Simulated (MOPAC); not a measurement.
# C6H5Cl (chlorobenzene) at PM6-D3H4

Aim: the adiabatic ionisation energy of C6H5Cl (chlorobenzene) at PM6-D3H4, from 2 runs. 

The calculation is run with MOPAC 23.2.5.

11 further runs of the same task are left out: 11 set aside as unsound or not needed.

**What was measured.**

NIST CCCBDB quotes, for the gas: dipole moment 1.69 D.

Active Thermochemical Tables quotes, for the gas at 298.15 K: heat of formation 12.5 kcal/mol.

The results are compared with them further down.

## Step 1: The system as given

C6H5Cl has 12 atoms, charge 0, and is taken as a singlet. As SMILES, `Clc1ccccc1`. All atoms were displaced at random from a relaxed shape. The run starts from this shape.

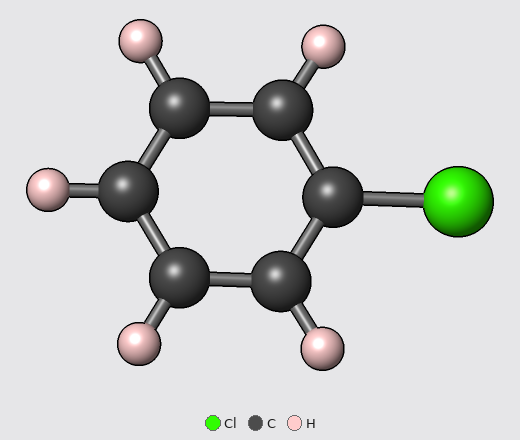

Viewed from a chosen angle; chlorine green, carbon dark grey, hydrogen pink.

## Step 2: A geometry optimisation at PM6-D3H4

input.mop

```
PM6-D3H4 DISP BONDS GNORM=0.05 CYCLES=300 EF GRADIENTS THREADS=1 AUX(PRECISION=6)
C6H5Cl

Cl    -0.105472 1    -3.021211 1    -0.280304 1
C     -0.032226 1    -1.330196 1    -0.122008 1
C     -0.866931 1    -0.678394 1     0.798494 1
C     -0.815421 1     0.689553 1     0.910338 1
C      0.063394 1     1.439722 1     0.137666 1
C      0.880288 1     0.795674 1    -0.783790 1
C      0.848164 1    -0.593664 1    -0.913371 1
H     -1.565559 1    -1.282660 1     1.375568 1
H     -1.480072 1     1.195593 1     1.616940 1
H      0.085735 1     2.518916 1     0.232075 1
H      1.564131 1     1.365613 1    -1.386148 1
H      1.469437 1    -1.105663 1    -1.623271 1
```

Launch:

```console
$ mopac input.mop
```

input.out:

```text
MOPAC v23.2.5
PM6-D3H4 CALCULATION RESULTS
[...]
 *  GNORM      - EXIT WHEN GRADIENT NORM DROPS BELOW 0.050
[...]
           Empirical Formula: C6 H5 Cl  =    12 atoms
      MOLECULAR POINT GROUP   :   C2v
[...]
 CYCLE:     1 TIME:   0.008 TIME LEFT:  2.00D  GRAD.:    52.718 HEAT:  13.87789
[...]
 CYCLE:    26 TIME:   0.000 TIME LEFT:  2.00D  GRAD.:     0.043 HEAT:  12.70595
[...]
     SCF FIELD WAS ACHIEVED
[...]
                              SUM =         12.70595 KCAL/MOL = FINAL HEAT OF FORMATION
          TOTAL ENERGY            =      -1056.77759 EV
          ELECTRONIC ENERGY       =      -4241.17047 EV
          CORE-CORE REPULSION     =       3184.39289 EV
          COSMO AREA              =        138.80 SQUARE ANGSTROMS
          COSMO VOLUME            =        131.23 CUBIC ANGSTROMS
          GRADIENT NORM           =          0.04270          =       0.01233 PER ATOM
          IONIZATION POTENTIAL    =          9.568682 EV
          HOMO LUMO ENERGIES (EV) =         -9.569 -0.094
          NO. OF FILLED LEVELS    =         18
          MOLECULAR WEIGHT        =        112.5585         POINT GROUP:  C2v
[...]
                             CARTESIAN COORDINATES
   1   Cl       -0.101278798    -3.034138148    -0.282033008
   2    C       -0.039985872    -1.313943329    -0.123061828
   3    C       -0.883386791    -0.692265561     0.799931558
   4    C       -0.826587492     0.699647215     0.922244882
   5    C        0.058773036     1.441589677     0.132235531
   6    C        0.893887937     0.796345073    -0.786752520
   7    C        0.850790100    -0.594818822    -0.922493299
   8    H       -1.568613895    -1.280464869     1.409103317
   9    H       -1.475987511     1.205936638     1.636431136
  10    H        0.097885480     2.525562906     0.233009025
  11    H        1.581808121     1.377847174    -1.400576671
  12    H        1.495790890    -1.108256974    -1.634512302
[...]
              NET ATOMIC CHARGES AND DIPOLE CONTRIBUTIONS
  ATOM NO.   TYPE          CHARGE      No. of ELECS.   s-Pop       p-Pop       d-Pop
    1         Cl          -0.103429        7.1034     1.98917     5.10752     0.00674
    2          C           0.071339        3.9287     1.10411     2.82455
    3          C          -0.190066        4.1901     1.10825     3.08182
    4          C          -0.105145        4.1051     1.10614     2.99901
    5          C          -0.168502        4.1685     1.10729     3.06121
    6          C          -0.105153        4.1052     1.10613     2.99902
    7          C          -0.190055        4.1901     1.10824     3.08181
    8          H           0.169649        0.8304     0.83035
    9          H           0.149513        0.8505     0.85049
   10          H           0.152680        0.8473     0.84732
   11          H           0.149518        0.8505     0.85048
   12          H           0.169650        0.8304     0.83035
 DIPOLE           X         Y         Z       TOTAL
 POINT-CHG.     0.073     2.071     0.191     2.081
 HYBRID        -0.010    -0.278    -0.026     0.279
 SUM            0.063     1.793     0.165     1.802
[...]
 * JOB ENDED NORMALLY *
[...]
```

Run time: 0.2 s. Hardware: 1 thread of Arm Neoverse N1, shared host.

Step by step:

| step | energy from the first frame kept (eV) | largest force (eV/Å) |
| --- | --- | --- |
| 0 | 0.0000 | 1.3924 |
| 2 | -0.0428 | 0.5528 |
| 4 | -0.0477 | 0.3151 |
| 6 | -0.0497 | 0.1151 |
| 8 | -0.0503 | 0.0623 |
| 10 | -0.0504 | 0.0942 |
| 12 | -0.0507 | 0.0328 |
| 14 | -0.0508 | 0.0364 |
| 16 | -0.0508 | 0.0079 |
| 18 | -0.0508 | 0.0045 |
| 20 | -0.0508 | 0.0021 |
| 22 | -0.0508 | 0.0015 |
| 24 | -0.0508 | 0.0014 |
| 25 | -0.0508 | 0.0012 |

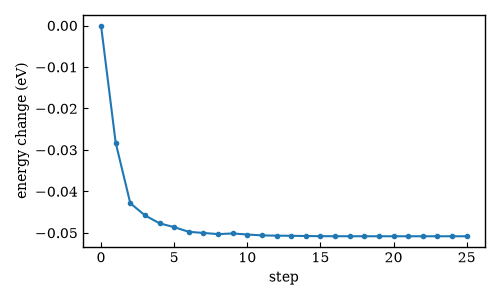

Energy along the run.

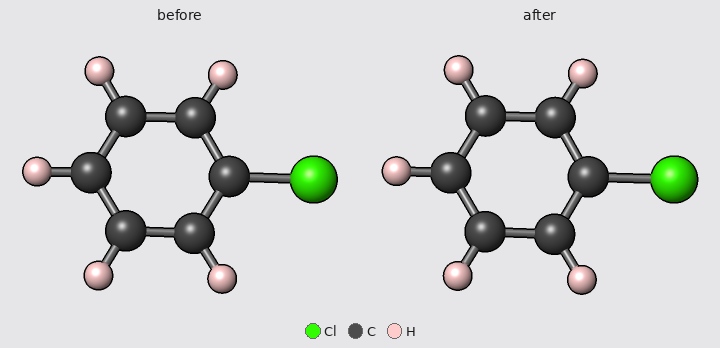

Before and after, at one scale.

After the run. Bond lengths: Cl1–C2 1.729 Å, C2–C3 1.396 Å, C3–C4 1.398 Å, C4–C5 1.399 Å, C5–C6 1.399 Å, C2–C7 1.396 Å, C6–C7 1.398 Å, C3–H8 1.089 Å, C4–H9 1.090 Å, C5–H10 1.089 Å, C6–H11 1.090 Å, C7–H12 1.089 Å. Some angles: Cl1–C2–C3 118.8°, Cl1–C2–C7 118.8°, C3–C2–C7 122.3°, C2–C3–C4 118.5°, C3–C4–C5 120.3°, C4–C5–C6 120.3°, C5–C6–C7 120.3°, C2–C7–C6 118.5°, C2–C3–H8 120.6°, C4–C3–H8 120.9°.

## Step 3: The doublet cation: a geometry optimisation at PM6-D3H4

job.mop

```
CHARGE=1 DISP UHF DOUBLET GNORM=0.05 CYCLES=300 PM6-D3H4 AUX(PRECISION=6) T=10M THREADS=1
PM6-D3H4 optimise

Cl    -0.101279 +1    -3.034138 +1    -0.282033 +1
C     -0.039986 +1    -1.313943 +1    -0.123062 +1
C     -0.883387 +1    -0.692266 +1     0.799932 +1
C     -0.826587 +1     0.699647 +1     0.922245 +1
C      0.058773 +1     1.441590 +1     0.132236 +1
C      0.893888 +1     0.796345 +1    -0.786753 +1
C      0.850790 +1    -0.594819 +1    -0.922493 +1
H     -1.568614 +1    -1.280465 +1     1.409103 +1
H     -1.475988 +1     1.205937 +1     1.636431 +1
H      0.097885 +1     2.525563 +1     0.233009 +1
H      1.581808 +1     1.377847 +1    -1.400577 +1
H      1.495791 +1    -1.108257 +1    -1.634512 +1
```

Launch:

```console
$ mopac job.mop
```

job.out:

```text
MOPAC v23.2.5
PM6-D3H4 CALCULATION RESULTS
[...]
 *  GNORM      - EXIT WHEN GRADIENT NORM DROPS BELOW 0.050
[...]
           Empirical Formula: C6 H5 Cl  =    12 atoms
      MOLECULAR POINT GROUP   :   C2v
[...]
 CYCLE:     1 TIME:   0.055 TIME LEFT: 10.00M  GRAD.:   138.259 HEAT:  224.5127
[...]
 CYCLE:    27 TIME:   0.008 TIME LEFT: 10.00M  GRAD.:     0.042 HEAT:  219.1107
[...]
     SCF FIELD WAS ACHIEVED
[...]
                              SUM =        219.11072 KCAL/MOL = FINAL HEAT OF FORMATION
          TOTAL ENERGY            =      -1047.82677 EV
          ELECTRONIC ENERGY       =      -4226.22433 EV
          CORE-CORE REPULSION     =       3178.39756 EV
          COSMO AREA              =        138.97 SQUARE ANGSTROMS
          COSMO VOLUME            =        131.38 CUBIC ANGSTROMS
          GRADIENT NORM           =          0.04168          =       0.01203 PER ATOM
          IONIZATION POTENTIAL    =         15.067938 EV
          ALPHA SOMO LUMO (EV)    =        -15.068 -6.267
          BETA  SOMO LUMO (EV)    =        -15.670 -8.299
          NO. OF ALPHA ELECTRONS  =         18
          NO. OF BETA  ELECTRONS  =         17
          MOLECULAR WEIGHT        =        112.5585         POINT GROUP:  C2v
[...]
                             CARTESIAN COORDINATES
   1   Cl       -0.099752277    -2.990728768    -0.278119189
   2    C       -0.041440225    -1.355694008    -0.126861647
   3    C       -0.900749493    -0.687454186     0.818162199
   4    C       -0.842842003     0.680219149     0.935821246
   5    C        0.058502509     1.434098319     0.131562361
   6    C        0.908775323     0.778588337    -0.803751737
   7    C        0.868650107    -0.588029135    -0.939521193
   8    H       -1.590736828    -1.287973859     1.430876154
   9    H       -1.491919277     1.210121657     1.652323891
  10    H        0.098022323     2.528868637     0.233255356
  11    H        1.597856318     1.383658434    -1.415769510
  12    H        1.517562076    -1.113200305    -1.657336730
[...]
              NET ATOMIC CHARGES AND DIPOLE CONTRIBUTIONS
  ATOM NO.   TYPE          CHARGE      No. of ELECS.   s-Pop       p-Pop       d-Pop
    1         Cl           0.283473        6.7165     1.98808     4.72002     0.00843
    2          C           0.066937        3.9331     1.14817     2.78489
    3          C          -0.090029        4.0900     1.12845     2.96158
    4          C          -0.137572        4.1376     1.12346     3.01411
    5          C           0.075230        3.9248     1.14882     2.77595
    6          C          -0.137584        4.1376     1.12345     3.01413
    7          C          -0.090038        4.0900     1.12845     2.96159
    8          H           0.208228        0.7918     0.79177
    9          H           0.210543        0.7895     0.78946
   10          H           0.192030        0.8080     0.80797
   11          H           0.210545        0.7895     0.78945
   12          H           0.208236        0.7918     0.79176
 DIPOLE           X         Y         Z       TOTAL
 POINT-CHG.     0.086     2.425     0.224     2.437
 HYBRID        -0.013    -0.361    -0.033     0.363
 SUM            0.073     2.064     0.190     2.074
[...]
                    (S**2)  =    0.815364
[...]
 * JOB ENDED NORMALLY *
[...]
```

Run time: 0.3 s. Hardware: 1 thread of Arm Neoverse N1, shared host.

The path in brief:

| step | energy from the first frame kept (eV) | largest force (eV/Å) |
| --- | --- | --- |
| 0 | 0.0000 | 3.7129 |
| 2 | -0.2060 | 1.2010 |
| 4 | -0.2306 | 0.2294 |
| 6 | -0.2325 | 0.2795 |
| 8 | -0.2333 | 0.2136 |
| 10 | -0.2339 | 0.0991 |
| 12 | -0.2339 | 0.1435 |
| 14 | -0.2342 | 0.0410 |
| 16 | -0.2342 | 0.0118 |
| 18 | -0.2342 | 0.0074 |
| 20 | -0.2342 | 0.0023 |
| 22 | -0.2342 | 0.0019 |
| 24 | -0.2342 | 0.0019 |
| 26 | -0.2342 | 0.0010 |

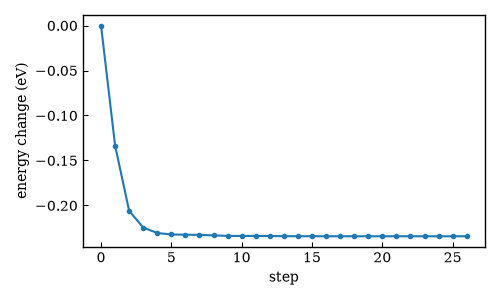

Energy along the run.

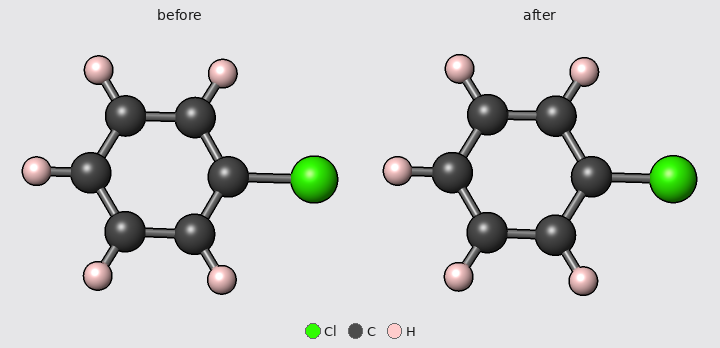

Before and after, at one scale.

After the run. Bond lengths: Cl1–C2 1.643 Å, C2–C3 1.442 Å, C3–C4 1.374 Å, C4–C5 1.424 Å, C5–C6 1.424 Å, C2–C7 1.442 Å, C6–C7 1.374 Å, C3–H8 1.101 Å, C4–H9 1.102 Å, C5–H10 1.100 Å, C6–H11 1.103 Å, C7–H12 1.101 Å. Some angles: Cl1–C2–C3 120.0°, Cl1–C2–C7 120.0°, C3–C2–C7 119.9°, C2–C3–C4 119.5°, C3–C4–C5 120.4°, C4–C5–C6 120.3°, C5–C6–C7 120.4°, C2–C7–C6 119.5°, C2–C3–H8 119.1°, C4–C3–H8 121.4°.

## Step 4: Summary of results

At PM6-D3H4:

```
                                                               quantity           value
                               run 1, PM6-D3H4: total energy at the end    -38.83586 Eh
                                         run 1, PM6-D3H4: dipole moment          1.80 D
                                           run 1, PM6-D3H4: HOMO energy        -9.57 eV
                                           run 1, PM6-D3H4: LUMO energy        -0.09 eV
                                         run 1, PM6-D3H4: HOMO–LUMO gap         9.48 eV
                                     run 1, PM6-D3H4: dispersion energy    -5.18 kJ/mol
                                     run 1, PM6-D3H4: heat of formation   12.7 kcal/mol
                                doublet cation: total energy at the end    -38.50692 Eh
                             doublet cation: HOMO energy (over α and β)       -15.07 eV
                             doublet cation: LUMO energy (over α and β)        -8.30 eV
                                      doublet cation: dispersion energy    -5.12 kJ/mol
                                      doublet cation: heat of formation  219.1 kcal/mol
                                                   doublet cation: ⟨S²⟩           0.815
adiabatic ionisation energy (to the doublet cation, no zero-point term)        8.951 eV
```

In words: The adiabatic ionisation energy (to the doublet cation, no zero-point term) is 8.95 eV (206 kcal/mol). The optimisation (run 1, PM6-D3H4) took 25 steps and changed the energy by -0.051 eV. Experiment gives 1.69 D for the dipole moment (NIST CCCBDB), so the computed value is 0.11 D (7 %) too high. The measured heat of formation at 298 K is 12.5 kcal/mol (Active Thermochemical Tables); the method is off by +0.2 kcal/mol. The optimisation (doublet cation) took 26 steps and changed the energy by -0.234 eV.
